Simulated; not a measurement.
Single-point calculation, with input and output: NbRu

The run: single-point calculation of NbRu (P4/mmm, 2 atoms in the cell). Method and program: DFT PBEsol, scalar-relativistic, plane waves, PAW, no spin polarisation.

The structure derives from an entry of the Crystallography Open Database. It belongs to a series of runs on one base structure; here: strain -0.025 along x and y, +0.000 along z, atoms carried along. Figures and captions count atoms from 1; the log counts them from 0 in places.

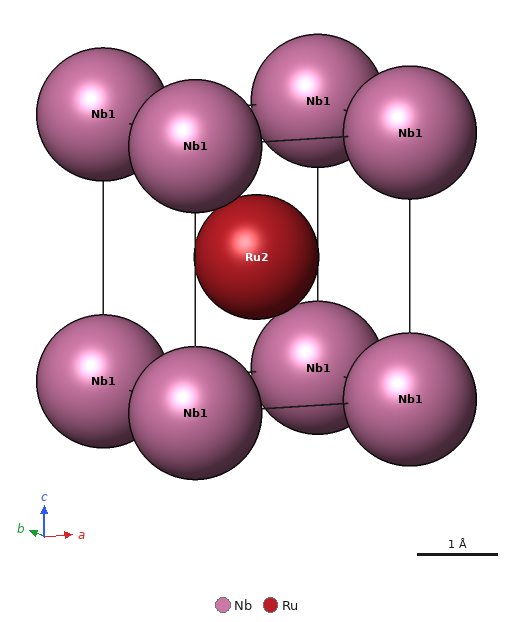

**Figure 1.** The input geometry (spheres-only view of the cell of the calculation, seen slightly off an axis; atoms are numbered from 1 in the order of the input). An atom can appear more than once, as a periodic image.

The input:
```yaml
crystal:
  lattice:
    - [2.925, 0.0, 0.0]
    - [0.0, 2.925, 0.0]
    - [0.0, 0.0, 3.38]
  atoms:
    - { symbol: Nb, position: [0.0, 0.0, 0.0] }
    - { symbol: Ru, position: [0.5, 0.5, 0.5] }
basis:
  ecutwfc: 420
kpoints:
  mp_grid: { grid: [16, 16, 14] }
hamiltonian:
  xc: pbesol
scf:
  occupations: { method: gaussian, width: 0.15 }
output:
  forces: true
  stress: true
  eigenvalues: true
  write_density: true
  write_potential: true
  elf: true
  volumetric_format: npy
```

Machine: 1 thread of Arm Neoverse V1, 24 GiB of memory available, shared host.

Command:
```bash
dft run input.yaml --threads 1 --pin off --max-ram 2560MiB --backend cpu --events-out ev --progress --plain --runs-dir out
```

The program's output:
```
Engine: dft, aarch64-unknown-linux-gnu
Pseudopotentials: kind: paw
Pseudopotential: Nb, paw, valence charge 13, recommended cutoff 420 eV (normal), Nb.paw
Pseudopotential: Ru, paw, valence charge 16, recommended cutoff 420 eV (normal), Ru.paw
Functional definition: PBEsol
  exchange = pbesol_x
  correlation = pbesol_c
Crystal: 2 atoms, lattice volume = 28.918 Å³
Basis set: ecut = 420 eV, 575 PW (Γ), exchange–correlation on 40×40×48 points (8 copies of the dense FFT grid, shifted against one another)
Bands: 19, of which v1, the nominal top of the filled ones, is band 15 counted from 1 (14 counted from 0)
Symmetry: 16 space group operations
Space group: P4/mmm (ITA 123), of the structure as read, at distance tolerance 3.1e-5 Å
k-points: 360 of 3584
Non-local potential: Nb, projectors of the file, l = 0: 3, l = 1: 2, l = 2: 2, l = 3: 1
Non-local potential: Ru, projectors of the file, l = 0: 3, l = 1: 2, l = 2: 2, l = 3: 1
PAW form: soft (Blöchl's): semilocal exchange-correlation on the pseudo side does not see the compensation charge
PAW frozen core: Nb, regenerated for the run's functional, and the local potential with it (the file was generated under x = pbe(κ = 0.804, μ = 0.2195149727645171), c = pbe(β = 0.06672455060314922))
PAW frozen core: Ru, regenerated for the run's functional, and the local potential with it (the file was generated under x = pbe(κ = 0.804, μ = 0.2195149727645171), c = pbe(β = 0.06672455060314922))
PAW one-centre angular grid: Nb, 590 points (default); XC on 64 Gauss nodes
PAW one-centre angular grid: Ru, 590 points (default); XC on 64 Gauss nodes
Initial density: superposition of atomic densities (neutral atoms: chi_scale 0, normalization atom), corrected by the library's trained network
Initial wavefunctions: pseudopotential atomic-orbital guess
Functional: x = pbesol(κ = 0.804, μ = 0.12345679012345678), c = pbesol(β = 0.046)
SCF iter   1: F=—  HF=-10312.189978 eV  |F-HF|=—  |Δ(HF+E_count)|=         —  Δρ=6.81e-3  dr2=1.06e-2  ethr=1.77e-3  ⟨swp⟩=5.0  Hψ=27918  notcnv=0
preconditioner: auto → none  [metal: Δε(μ)=0.007 eV  Ē_g=5.644 eV  σ=0.150 eV  W_gap=0.03  n_scr=6 (ndim 8)  ℏωp=24.9 eV  f_vac=0.000  D(μ)=2.16/eV (n_scr^D=26)  sad-step TF]
SCF iter   2: F=—  HF=-10312.188152 eV  |F-HF|=—  |Δ(HF+E_count)|=   1.83e-3  Δρ=3.85e-3  dr2=4.69e-3  ethr=3.64e-5  ⟨swp⟩=2.2  Hψ=13892  notcnv=0
SCF iter   3: F=—  HF=-10312.186897 eV  |F-HF|=—  |Δ(HF+E_count)|=   1.26e-3  Δρ=5.61e-4  dr2=1.08e-4  ethr=1.62e-5  ⟨swp⟩=2.1  Hψ=9516  notcnv=0
SCF iter   4: F=—  HF=-10312.186886 eV  |F-HF|=—  |Δ(HF+E_count)|=   1.11e-5  Δρ=1.66e-4  dr2=1.32e-5  ethr=3.72e-7  ⟨swp⟩=2.5  Hψ=10070  notcnv=0
SCF iter   5: F=—  HF=-10312.186929 eV  |F-HF|=—  |Δ(HF+E_count)|=   4.35e-5  Δρ=2.69e-5  dr2=1.85e-7  ethr=4.55e-8  ⟨swp⟩=2.3  Hψ=9332  notcnv=0
SCF iter   6: F=-10312.186929 eV  HF=-10312.186929 eV  |F-HF|=6.82e-10  |Δ(HF+E_count)|=   3.13e-8  Δρ=4.82e-6  dr2=2.83e-9  ethr=3.45e-10  ⟨swp⟩=8.1  Hψ=41351  notcnv=0
SCF 1 converged in 6 iterations: F = -10312.186929 eV  dr2 = 2.83e-9
  greatest PAW one-centre occupation: 0.999 electrons in one spin orbital (limit 2), on the Ru atom at site 1 (counted from 0), in its partial waves of l = 0
```

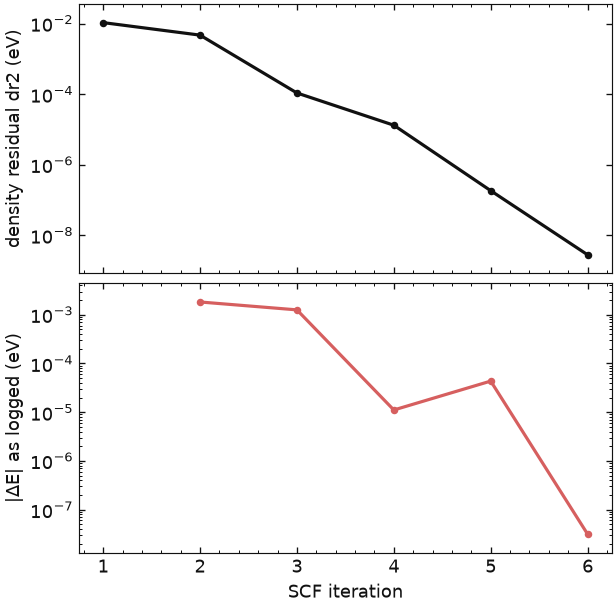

**Figure 2.** Convergence of the self-consistent field: density residual dr2 and size of the energy change against the SCF iteration. The residual falls at every step.

```
SCF converged after 6 iterations
Free energy (F): -10312.186929 eV
Harris-Foulkes:  -10312.186929 eV  (|F-HF|=6.82e-10)
Internal energy: -10312.162643 eV  (E = F + TS)
E sigma→0 (E₀):  -10312.174786 eV
Entropy (-TS):   -0.024286 eV (-12.143 meV/atom)
Fermi energy:    22.762358 eV
--- Per-component energies (eV) ---
  E_band       = -80.492238
  E_kinetic    = 917.834221
  E_local      = -1926.783785  (includes V_loc(G=0)·N_el)
  E_nonlocal   = 466.576235
  E_hartree    = 624.891384
  E_xc         = -367.093134
  E_vxc        = -455.315559  (∫ρ·V_xc dr)
  E_paw        = -6417.924122  (= ΣΔE_a)
  E_vpaw       = -332.586487  (= ΣTr[D̂ρ^β])
  E_aug_tail   = -0.000196  (compensation charges beyond the density's cutoff)
  E_ewald      = -3610.105251
  E_core_change = 0.442005  (= ΣΔE_core)
  E_smearing   = -0.024286  (= −TS)
  E_closure    = 0.000000  (closes the sum)
  Σ components = -10312.186929   (vs F -10312.186929, Δ=0.00e0)
--- Forces (eV/Å), atoms counted from 1 ---
  atom   1  Nb    -0.00000000     0.00000000     0.00000000
  atom   2  Ru    -0.00000000    -0.00000000     0.00000000
  max |Σ_I F_I| component: 9.47e-30 eV/Å
--- Stress (GPa, compression-positive) ---
       21.177602       0.000000       0.000000
        0.000000      21.177602       0.000000
        0.000000       0.000000      17.303875
  P = ⅓ Tr σ = 19.8864 GPa (198.864 kbar)
--- Band table (eV; the first three rows and the last of 360) ---
  k-point 0: bands = ["-49.9544", "-32.2512", "-20.0508", "-19.8974", "-19.8974", "-8.2728", "-7.9926", "-7.9926", "15.1552", "16.4733", "16.8170", "20.3285", "20.3285", "21.6274", "22.8902", "24.7524", "26.9905", "27.2441", "27.2441"]
  k-point 1: bands = ["-49.9542", "-32.2512", "-20.0514", "-19.8968", "-19.8968", "-8.2874", "-7.9936", "-7.9936", "15.2567", "16.5501", "16.8653", "20.3548", "20.3548", "21.6544", "22.7677", "24.7237", "26.9332", "26.9990", "26.9990"]
  k-point 2: bands = ["-49.9536", "-32.2512", "-20.0530", "-19.8953", "-19.8953", "-8.3281", "-7.9965", "-7.9965", "15.5532", "16.7722", "17.0091", "20.4338", "20.4338", "21.7327", "22.4240", "24.6267", "26.3958", "26.3958", "26.7711"]
  k-point 359: bands = ["-49.9081", "-32.0704", "-20.1157", "-20.1157", "-20.0377", "-8.7210", "-8.7210", "-8.3809", "18.9121", "19.2142", "19.6021", "19.6021", "20.1991", "20.1991", "22.4942", "23.6385", "26.1165", "27.8196", "31.4130"]
```

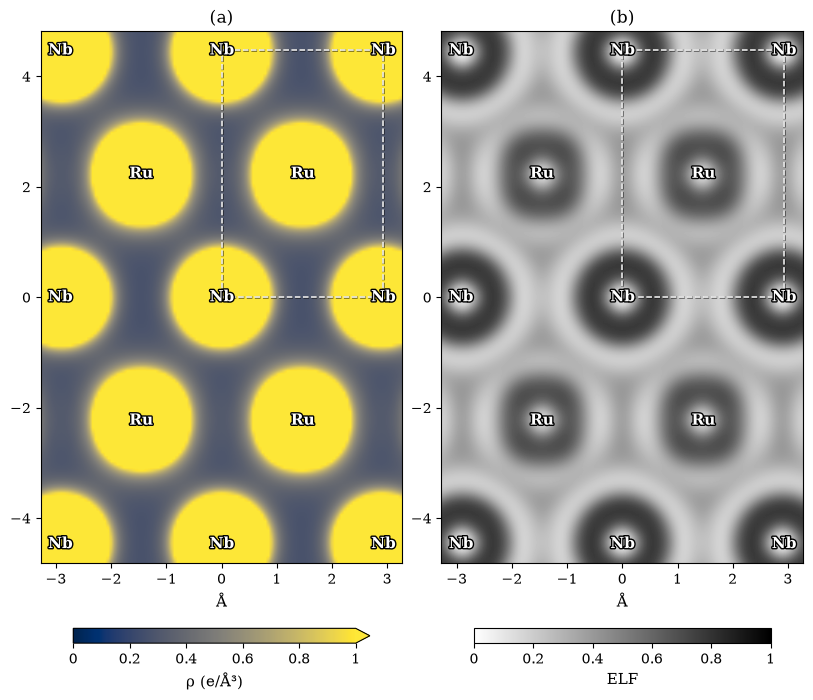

**Figure 3.** (a) valence charge density (pseudo); (b) electron localisation function on the (101) plane of the conventional cell. Nb–Ru (2.67 Å): ρ is about 0.4 e/Å³ halfway; the ELF is about 0.25 at the midpoint (no shared electron pair). Ru–Ru (2.92 Å): the density is about 0.32 e/Å³ at the midpoint; the ELF is about 0.35 at the midpoint; no shared electron pair. Nb–Nb (2.92 Å): the density is about 0.27 e/Å³ at the midpoint; the ELF is about 0.25 at the midpoint (no localised pair between them). Away from the nuclei the density in this plane falls to 0.27 e/Å³ at its lowest. The strong features right at Nb and Ru lie inside the PAW spheres (semicore, d or f shells) and say nothing about bonding. Core electrons are frozen (PAW), so the fields are smoothed inside the atomic spheres.

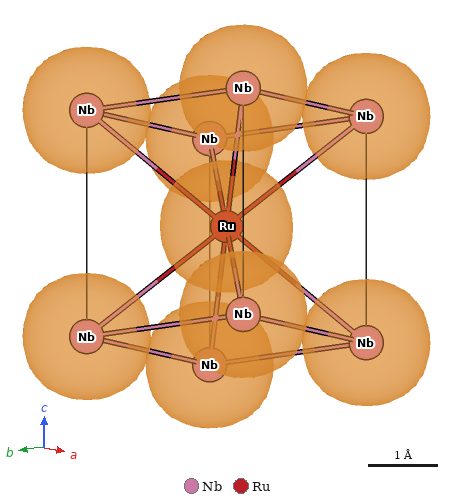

**Figure 4.** Isosurface of the valence pseudo-density at 0.8 e/Å³ (orange), seen at an oblique angle. Sticks mark near contacts. The outline is the cell set on symmetry axes. At this value the density breaks into separate islands; it holds about 70 % of the electrons treated as valence (semicore included). It is pinched off along the Nb–Ru (2.67 Å), Ru–Ru (2.92 Å) and Nb–Nb (2.92 Å) contacts. On the grid the lowest density along these lines, outside the cores, is 0.39 e/Å³ (Nb–Ru, 2.67 Å), 0.32 e/Å³ (Ru–Ru, 2.92 Å) and 0.27 e/Å³ (Nb–Nb, 2.92 Å).

Key numbers:

| quantity | value |
| --- | --- |
| outcome | converged |
| space group (tolerance 0.01 Å) | P4/mmm (123) |
| electrons treated | 29 |
| free energy | −10312.1869 eV |
| Fermi energy | 22.762 eV |
| gap on the k-point mesh | none (metallic) |
| pressure | 19.89 GPa |
| largest force (length of the vector) | under 0.001 eV/Å |
| wall time | 13 s |
| peak memory | 0.42 GiB |

Notes:

The cell is under a pressure of 19.9 GPa at this level, so it is not at its equilibrium volume.
